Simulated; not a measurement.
# W: electron–phonon coupling and the meshes behind it

Tungsten (W, space group Im3̄m, No. 229); a = 3.185 Å. Computed with PBE. λ is the coupling constant of electrons and phonons, and the mesh of the coupling is the one on which the scattering of electrons was summed.

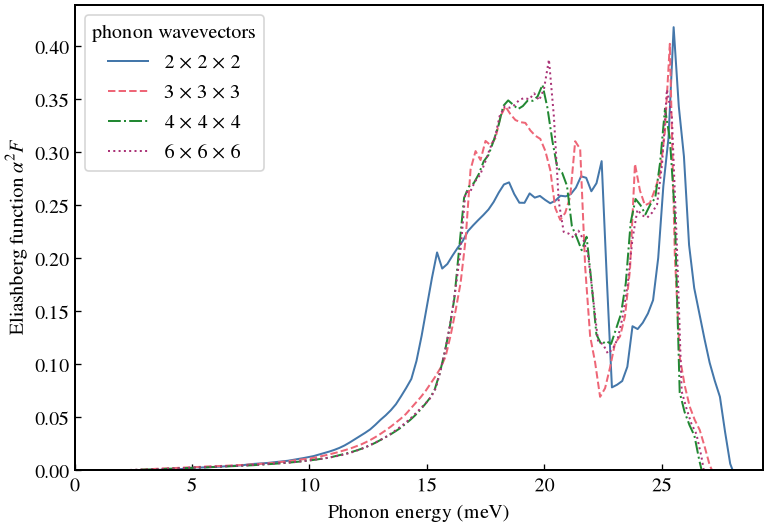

| phonon wavevectors | k-points | mesh of the coupling | λ | resistivity at 300 K (μΩ cm) |
| --- | --- | --- | --- | --- |
| 2 × 2 × 2 | 8 × 8 × 8 | 12 × 12 × 12 | 0.313 | 6.17 |
| 3 × 3 × 3 | 9 × 9 × 9 | 16 × 16 × 16 | 0.291 | 5.88 |
| 4 × 4 × 4 | 12 × 12 × 12 | 20 × 20 × 20 | 0.293 | 5.75 |
| 6 × 6 × 6 | 18 × 18 × 18 | 24 × 24 × 24 | 0.292 | 5.66 |

From the coarsest to the finest set of meshes λ goes from 0.313 to 0.292; the last step changes it by 0.2 %. The meshes of electrons and phonons grow together, so the change belongs to both. Halving the mesh of the coupling within the last run changes λ by 6 %, so it is settled no better than that. How far the last value still is from that of endlessly fine meshes can't be read off these runs.

Spin–orbit coupling is left out; with W in the crystal it can change these values noticeably.

Wall times of the underlying runs (DFPT phonons and electron-phonon coupling, PBE, W, 1 atom, cutoff 420 eV), all on 4 threads of Arm Neoverse V2, shared host:

| k-mesh | q-mesh | dense mesh | wall time |
| --- | --- | --- | --- |
| 8×8×8 | 2×2×2 | 12×12×12 | 16 s |
| 9×9×9 | 3×3×3 | 16×16×16 | 60 s |
| 12×12×12 | 4×4×4 | 20×20×20 | 2.2 min |
| 18×18×18 | 6×6×6 | 24×24×24 | 12 min |
